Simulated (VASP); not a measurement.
# Which axis? Three views of SnIr

SnIr in the hexagonal space group P6₃/mmc, with a = 3.992 Å and c = 5.647 Å. Cell and atoms were relaxed with r²SCAN in VASP.

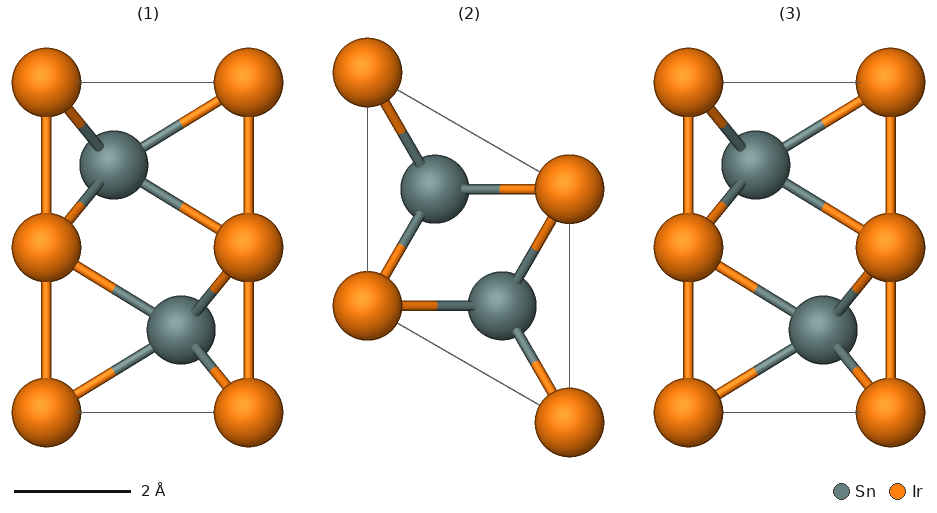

**Which panel looks down c?** Panel (2). Down c the outline of a hexagonal cell is a rhombus with angles of 60° and 120°, 3.99 Å on a side. The other two show rectangles of 3.46 by 5.65 Å, since a and b make an angle of 120° and so one of them is seen foreshortened.

Atoms that lie behind one another merge in such a view: the 14 balls drawn show at 8 places down a, 8 places down b and 6 places down c.

The run (VASP, cell relaxation, r2SCAN, SnIr, 4 atoms, k-mesh 12×12×6, cutoff 450 eV) took 7.5 min on 8 MPI ranks of AMD EPYC 7R43 (Zen 3), shared host.
